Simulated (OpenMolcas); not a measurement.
**V³⁺: multiconfigurational calculation**

V³⁺, among 6 point charges of −2 e at 1.79 Å, octahedron (Oh), whose field is part of the energies. Computed at this level: state-averaged CASSCF, active space 2 electrons in the shell 3d, basis ANO-RCC-VDZP, DKH2 scalar Hamiltonian, spin-orbit coupling by RASSI with atomic mean-field integrals (OpenMolcas).

### Input file
```
&GATEWAY
Coord
1

V 0.0 0.0 0.0
Basis=ANO-RCC-VDZP
Group=XYZ
NoMove
AngMom=0.0 0.0 0.0
AMFI
XField
3 Angstrom 0
1.790000 0.000000 0.000000 -2.000000
0.000000 1.790000 0.000000 -2.000000
0.000000 0.000000 1.790000 -2.000000
&SEWARD
&RASSCF
FileOrb=start.orb
Symmetry=1
Spin=3
nActEl=2 0 0
Inactive=3 6
Ras2=5 0
CIRoot=10 10 1
SDav=10
CIMx=300
Iter=120 100
PrWF=0.3
OrbListing=Nothing
MaxOrb=0
>>> COPY $Project.JobIph JOB001
&RASSCF
FileOrb=start.orb
Symmetry=1
Spin=1
nActEl=2 0 0
Inactive=3 6
Ras2=5 0
CIRoot=15 15 1
SDav=15
CIMx=300
Iter=120 100
PrWF=0.3
OrbListing=Nothing
MaxOrb=0
>>> COPY $Project.JobIph JOB002
&RASSI
NrOfJobIphs=2 10 15
1 2 3 4 5 6 7 8 9 10
1 2 3 4 5 6 7 8 9 10 11 12 13 14 15
IphNames
JOB001
JOB002
EJob
SpinOrbit
DIPRint=1.0
SOCoupling=1000.0
Subsets=2
Property=9
'ANGMOM' 1 'ANGMOM' 2 'ANGMOM' 3 'MLTPL  1' 1 'MLTPL  1' 2 'MLTPL  1' 3
'AMFI' 1 'AMFI' 2 'AMFI' 3
SOProperty=3
'ANGMOM' 1 'ANGMOM' 2 'ANGMOM' 3
```

The file start.orb holds starting orbitals from an earlier step. A driver script formed the levels outside the program, from RASSI's spin-orbit matrix and the active-space energies, averaged over the components of each term or state.

Hardware: 1 thread of Intel Xeon (Sapphire Rapids), 64 GiB of memory available, shared host.

Command:
```bash
OMP_NUM_THREADS=1 MOLCAS_MEM=1689 MOLCAS_PROJECT=a pymolcas a.inp > a.log  # once for each step of the input, in one work folder
```

### Log (extracts)
```
--- SEWARD ---
Basis set label: V.ANO-RCC...5S4P2D1F.

      Electronic valence basis set:
      ------------------
      Associated Effective Charge  23.000000 au
      Associated Actual Charge     23.000000 au
      Nuclear Model: Point charge

      Shell  nPrim  nBasis  Cartesian Spherical Contaminant
         s      21       5        X
         p      15       4        X
         d      10       2                 X
         f       6       1                 X
                  Relativistic Douglas-Kroll-Hess integrals:
                    - DKH order of Hamiltonian: 2
                    - DKH order of Properties : 0
                  Atomic mean-field integrals
--- RASSCF ---
Wave function specifications:
      -----------------------------

      Number of closed shell electrons          18
      Number of electrons in active shells       2
      Max number of holes in RAS1 space          0
      Max nr of electrons in RAS3 space          0
      Number of inactive orbitals                9
      Number of active orbitals                  5
      Number of secondary orbitals              20
      Spin quantum number                      1.0
      State symmetry                             1
Orbital specifications:
      -----------------------

      Symmetry species                           1   2
                                                ag  au
      Frozen orbitals                            0   0
      Inactive orbitals                          3   6
      Active orbitals                            5   0
      RAS1 orbitals                              0   0
      RAS2 orbitals                              5   0
      RAS3 orbitals                              0   0
      Secondary orbitals                         7  13
      Deleted orbitals                           0   0
      Number of basis functions                 15  19
      Number of CSFs                            10
      Number of root(s) required                10
      Iter CI   SX   CI       RASSCF       Energy    max ROT     max BLB   max BLB  Level Ln srch  Step   QN
          iter iter root      energy       change     param      element    value   shift minimum  type update
 Nr of preliminary CI iterations:   1
        1   1    6    0  -956.86621225    0.00E+00  -1.49E-01*   5  11 2 -3.28E-01*  1.13   0.00    SX    NO
        2   1    6    0  -956.99162424   -1.25E-01* -5.98E-02    6  13 1  4.76E-02*  1.24   0.00    SX    NO
        3   1    5    0  -957.00339351   -1.18E-02* -3.02E-02    8  15 1  2.39E-02*  1.26   0.00    SX    NO
        4   1    5    0  -957.00657504   -3.18E-03* -1.61E-02    4  10 2  1.48E-02*  1.28   0.00    SX    NO
        5   1    5    0  -957.00755068   -9.76E-04*  1.90E-02    4  10 2  8.44E-03*  1.28   2.26    LS   YES
        6   1    5    0  -957.00799031   -4.40E-04*  1.87E-03    5   8 2 -1.92E-03*  1.29   1.07    QN   YES
        7   1    4    0  -957.00800097   -1.07E-05* -1.41E-03    5   8 2 -9.61E-04*  1.29   1.75    LS   YES
        8   1    4    0  -957.00800339   -2.42E-06*  1.05E-03    6  13 1 -5.59E-04*  1.29   1.01    QN   YES
        9   1    4    0  -957.00800538   -1.99E-06*  4.76E-04    6  13 1 -1.86E-04*  1.29   1.45    LS   YES
       10   1    4    0  -957.00800560   -2.15E-07* -8.66E-05    4   7 2  2.16E-04*  1.29   1.00    QN   YES
       11   1    4    0  -957.00800566   -6.14E-08* -6.64E-05    6   9 2  1.01E-04*  1.29   1.77    LS   YES
       12   1    4    0  -957.00800567   -1.43E-08*  1.12E-05    1  10 2  5.26E-05   1.29   1.00    QN   YES
       13   1    4    0  -957.00800568   -1.73E-09   4.63E-06    3   9 1 -1.22E-05   1.29   1.38    QN   YES
      Convergence after 13 iterations
       14   1    4    0  -957.00800568   -1.78E-10   4.63E-06    3  10 1  2.11E-06   1.29   1.38    QN   YES
      Natural orbitals and occupation numbers for root  1
      sym 1:   0.930566   0.069434   0.069434   0.930566   0.000000
      Natural orbitals and occupation numbers for root  2
      sym 1:   0.069425   0.930575   0.930575   0.069425  -0.000000
      Natural orbitals and occupation numbers for root  3
      sym 1:   0.000000   0.918573   0.081427   0.918573   0.081427
::    RASSCF root number  1 Total energy:   -957.05888847
::    RASSCF root number  2 Total energy:   -957.05888847
::    RASSCF root number  3 Total energy:   -957.05888847
::    RASSCF root number  4 Total energy:   -957.02153079
::    RASSCF root number  5 Total energy:   -957.02153079
::    RASSCF root number  6 Total energy:   -957.02153079
::    RASSCF root number  7 Total energy:   -956.97636388
::    RASSCF root number  8 Total energy:   -956.95414504
::    RASSCF root number  9 Total energy:   -956.95414504
::    RASSCF root number 10 Total energy:   -956.95414504
--- RASSCF ---
Wave function specifications:
      -----------------------------

      Number of closed shell electrons          18
      Number of electrons in active shells       2
      Max number of holes in RAS1 space          0
      Max nr of electrons in RAS3 space          0
      Number of inactive orbitals                9
      Number of active orbitals                  5
      Number of secondary orbitals              20
      Spin quantum number                      0.0
      State symmetry                             1
Orbital specifications:
      -----------------------

      Symmetry species                           1   2
                                                ag  au
      Frozen orbitals                            0   0
      Inactive orbitals                          3   6
      Active orbitals                            5   0
      RAS1 orbitals                              0   0
      RAS2 orbitals                              5   0
      RAS3 orbitals                              0   0
      Secondary orbitals                         7  13
      Deleted orbitals                           0   0
      Number of basis functions                 15  19
      Number of CSFs                            15
      Number of root(s) required                15
      Iter CI   SX   CI       RASSCF       Energy    max ROT     max BLB   max BLB  Level Ln srch  Step   QN
          iter iter root      energy       change     param      element    value   shift minimum  type update
 Nr of preliminary CI iterations:   1
        1   1    4    0  -956.93692484    0.00E+00   8.82E-03    8  15 1 -6.73E-03*  1.28   0.00    SX    NO
        2   1    5    0  -956.93748023   -5.55E-04*  5.03E-03    6  12 2 -4.47E-03*  1.28   0.00    SX    NO
        3   1    5    0  -956.93766505   -1.85E-04* -3.06E-03    6  12 2 -3.35E-03*  1.27   0.00    SX    NO
        4   1    5    0  -956.93773219   -6.71E-05*  1.90E-03    6  12 2 -2.12E-03*  1.27   0.00    SX    NO
        5   1    5    0  -956.93775697   -2.48E-05*  2.81E-03    6  12 2 -1.29E-03*  1.27   2.50    LS   YES
        6   1    4    0  -956.93777156   -1.46E-05* -2.28E-04    8  15 1  1.27E-04*  1.27   1.05    QN   YES
        7   1    5    0  -956.93777174   -1.77E-07* -1.52E-04    8  15 1  9.16E-05   1.27   1.67    LS   YES
        8   1    5    0  -956.93777177   -3.38E-08*  1.38E-04    6  12 2  7.90E-05   1.27   1.00    QN   YES
        9   1    5    0  -956.93777180   -3.12E-08*  5.76E-05    6  12 2  2.67E-05   1.27   1.42    QN   YES
       10   1    5    0  -956.93777181   -3.30E-09  -4.57E-05    4   8 2 -4.85E-06   1.27   1.06    QN   YES
      Convergence after 10 iterations
       11   1    5    0  -956.93777181   -2.39E-09  -4.57E-05    6  10 1  1.65E-05   1.27   1.06    QN   YES
      Natural orbitals and occupation numbers for root  1
      sym 1:   0.105118   0.000000   0.105106   0.894904   0.894871
      Natural orbitals and occupation numbers for root  2
      sym 1:   0.916633   0.087450   0.000000   0.910554   0.085363
      Natural orbitals and occupation numbers for root  3
      sym 1:   0.000000   0.913109   0.086233   0.086569   0.914088
::    RASSCF root number  1 Total energy:   -956.99342698
::    RASSCF root number  2 Total energy:   -956.99342682
::    RASSCF root number  3 Total energy:   -956.99342682
::    RASSCF root number  4 Total energy:   -956.99081034
::    RASSCF root number  5 Total energy:   -956.99081026
::    RASSCF root number  6 Total energy:   -956.94090988
::    RASSCF root number  7 Total energy:   -956.94090971
::    RASSCF root number  8 Total energy:   -956.94090971
::    RASSCF root number  9 Total energy:   -956.93501796
::    RASSCF root number 10 Total energy:   -956.92718156
::    RASSCF root number 11 Total energy:   -956.92718156
::    RASSCF root number 12 Total energy:   -956.92718155
::    RASSCF root number 13 Total energy:   -956.89335571
::    RASSCF root number 14 Total energy:   -956.89335570
::    RASSCF root number 15 Total energy:   -956.77867261
--- RASSI ---
SPIN-FREE ENERGIES:
  (Shifted by EMIN (a.u.) =       -957.0588884663)

 SF State       Relative EMIN(au)   Rel lowest level(eV)    D:o, cm**(-1)      L_eff

     1             0.0000000000        0.0000000000              0.0000         2.9
     2             0.0000000000        0.0000000000              0.0000         2.9
     3             0.0000000000        0.0000000000              0.0000         2.9
     4             0.0373576730        1.0165540680           8199.0615         3.0
     5             0.0373576730        1.0165540680           8199.0615         3.0
     6             0.0373576730        1.0165540680           8199.0615         3.0
    11             0.0654614900        1.7812978882          14367.1364         2.6
    12             0.0654616498        1.7813022357          14367.1714         2.6
    13             0.0654616498        1.7813022357          14367.1714         2.6
    14             0.0680781276        1.8525002263          14941.4220         2.9
    15             0.0680782021        1.8525022520          14941.4383         2.9
     7             0.0825245836        2.2456083185          18112.0526         3.0
     9             0.1047434313        2.8502139652          22988.5260         1.1
    10             0.1047434313        2.8502139652          22988.5260         1.1
     8             0.1047434313        2.8502139652          22988.5260         1.1
    16             0.1179785821        3.2103607666          25893.3058         3.6
    17             0.1179787565        3.2103655131          25893.3441         3.6
    18             0.1179787565        3.2103655131          25893.3441         3.6
    19             0.1238705021        3.3706880776          27186.4328         3.7
    20             0.1317069105        3.5839276122          28906.3256         4.0
    21             0.1317069105        3.5839276122          28906.3256         4.0
    22             0.1317069187        3.5839278356          28906.3274         4.0
    23             0.1655327579        4.5043758119          36330.2410         3.3
    24             0.1655327688        4.5043761091          36330.2434         3.3
    25             0.2802158610        7.6250620249          61500.2728         1.2
     Dipole printing threshold changed to   1.00000000E+00
Eigenvalues of complex Hamiltonian:
   -----------------------------------
  (Shifted by EMIN (a.u.) =       -957.0588884663)

 SO State       Relative EMIN(au)   Rel lowest level(eV)    D:o, cm**(-1)     J-value

     1            -0.0007466976        0.0000000007              0.0000         2.3
     2            -0.0007466976        0.0000000000              0.0000         2.1
     3            -0.0007001213        0.0012674047             10.2223         2.2
     4            -0.0007001213        0.0012674047             10.2223         2.2
     5            -0.0007001214        0.0012674029             10.2223         2.1
     6             0.0006366212        0.0376420223            303.6034         3.1
     7             0.0006366212        0.0376420223            303.6034         3.1
     8             0.0006366212        0.0376420223            303.6034         2.2
     9             0.0013187086        0.0562025658            453.3043         3.1
    10             0.0369042994        1.0245358213           8263.4387         2.4
    11             0.0370609821        1.0287993749           8297.8266         2.5
    12             0.0370609823        1.0287993821           8297.8266         2.4
    13             0.0370609823        1.0287993821           8297.8266         2.4
    14             0.0376035716        1.0435639888           8416.9112         2.5
    15             0.0376035716        1.0435639888           8416.9112         2.8
    16             0.0376035716        1.0435639888           8416.9112         2.8
    17             0.0376384168        1.0445121733           8424.5588         2.6
    18             0.0376384167        1.0445121727           8424.5588         2.9
    19             0.0654871398        1.8023145322          14536.6470         1.9
    20             0.0654872993        1.8023188734          14536.6821         2.1
    21             0.0654872993        1.8023188734          14536.6821         2.1
    22             0.0680500396        1.8720545893          15099.1385         2.3
    23             0.0680501140        1.8720566146          15099.1549         2.3
    24             0.0825474943        2.2665504292          18280.9621         2.6
    25             0.0825474943        2.2665504292          18280.9621         2.6
    26             0.0825474944        2.2665504308          18280.9621         2.7
    27             0.1038225982        2.8454754975          22950.3076         0.3
    28             0.1043064357        2.8586413858          23056.4977         0.8
    29             0.1043064357        2.8586413858          23056.4977         1.0
    30             0.1043064357        2.8586413858          23056.4977         0.8
    31             0.1051867173        2.8825950687          23249.6972         1.8
    32             0.1051867173        2.8825950687          23249.6972         1.8
    33             0.1051867174        2.8825950731          23249.6972         1.1
    34             0.1052128216        2.8833054033          23255.4264         2.0
    35             0.1052128217        2.8833054067          23255.4264         1.1
    36             0.1180301740        3.2320833317          26068.5101         3.0
    37             0.1180303486        3.2320880814          26068.5484         2.7
    38             0.1180303486        3.2320880814          26068.5484         2.7
    39             0.1238984151        3.3917663065          27356.4402         2.9
    40             0.1317147598        3.6044598808          29071.9295         3.7
    41             0.1317147598        3.6044598808          29071.9295         3.7
Weights of the five most important spin-orbit-free states for each spin-orbit state.

 SO State  Total energy (au)           Spin-free states, spin, and weights
 -------------------------------------------------------------------------------------------------------
    1        -0.000747       3 1.0  0.6653    1 1.0  0.1664    2 1.0  0.1663    6 1.0  0.0009    5 1.0  0.0009
    2        -0.000747       2 1.0  0.4990    1 1.0  0.4990    4 1.0  0.0011    5 1.0  0.0003    6 1.0  0.0003
    3        -0.000700       3 1.0  0.4996    1 1.0  0.4822    2 1.0  0.0174    4 1.0  0.0003    6 1.0  0.0002
    4        -0.000700       3 1.0  0.4996    2 1.0  0.4822    1 1.0  0.0174    4 1.0  0.0003    5 1.0  0.0002
    5        -0.000700       2 1.0  0.4996    1 1.0  0.4996    6 1.0  0.0003    5 1.0  0.0003   11 0.0  0.0001
    6         0.000637       3 1.0  0.4997    2 1.0  0.2920    1 1.0  0.2077    4 1.0  0.0003    5 1.0  0.0002
    7         0.000637       3 1.0  0.4997    1 1.0  0.2920    2 1.0  0.2077    4 1.0  0.0003    5 1.0  0.0002
    8         0.000637       1 1.0  0.4997    2 1.0  0.4997    6 1.0  0.0003    5 1.0  0.0003   22 0.0  0.0000
    9         0.001319       1 1.0  0.3333    2 1.0  0.3333    3 1.0  0.3333   19 0.0  0.0001   10 1.0  0.0000
   10         0.036904       5 1.0  0.3333    6 1.0  0.3333    4 1.0  0.3333   23 0.0  0.0000   14 0.0  0.0000
   11         0.037061       6 1.0  0.4971    5 1.0  0.4919    4 1.0  0.0077   11 0.0  0.0018    7 1.0  0.0009
   12         0.037061       4 1.0  0.4940    6 1.0  0.2920    5 1.0  0.2107   12 0.0  0.0010    7 1.0  0.0009
```

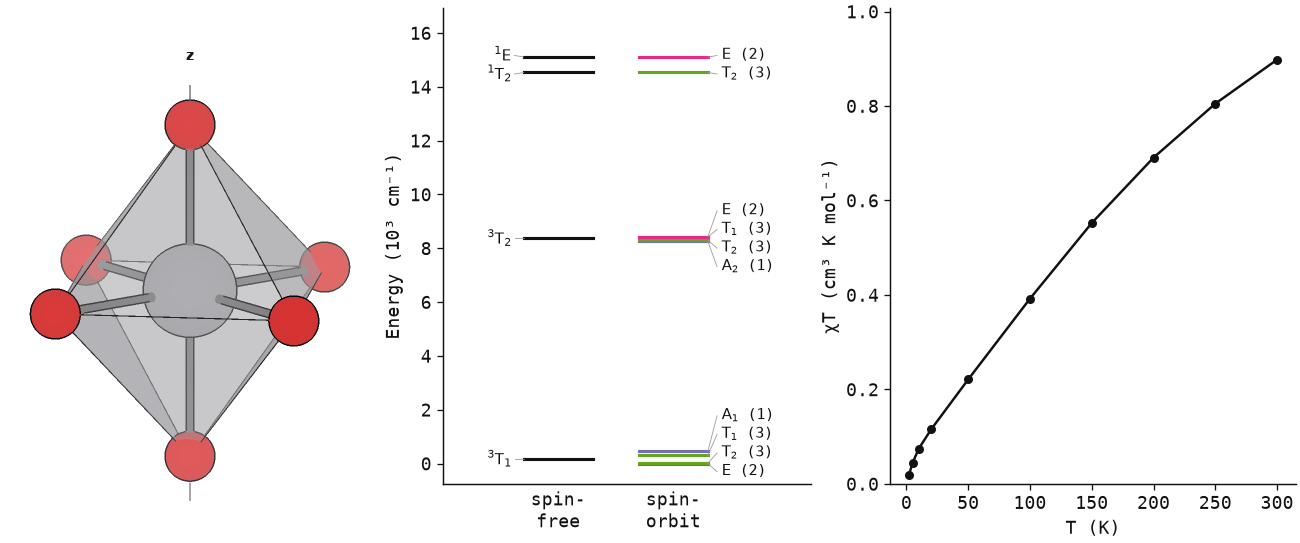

**Figure 1.** V³⁺ (3d²) among 6 point charges of −2 e at 1.79 Å, arranged as: octahedron (Oh), with its levels and susceptibility. Labels give the representation in O, Td, D4 or D3 as the site allows (double group for half-integer spin) where it could be assigned and, in brackets, the degeneracy; spin-free states, where drawn, share the zero of the spin-orbit levels. Powder susceptibility by Van Vleck's formula. The ground level is E, doubly degenerate, 100 % from states of spin multiplicity 3. Its principal g values are all close to zero. The next level lies at 10 cm⁻¹ (T₂). The lowest spin-free state is ³T₁, from the free-ion F term; of the same spin there follows at 8,200 cm⁻¹ (³T₂) above it. χT is 0.0184 cm³ K mol⁻¹ at 2 K and 0.898 at 300 K, an effective moment of 2.68 μB.

### Results in brief

- outcome: converged
- energy of the lowest spin-free term: −957.05889 hartree
- energy of the lowest spin-orbit level: −957.05964 hartree
- largest spread among components of a term: 0.0 cm⁻¹
- wall time: 5.5 s

### Notes

Without dynamic correlation the splittings between terms come out too large, often by 20 to 50 %. To bear in mind: point charges lack covalency, field too small at true ligand charges.
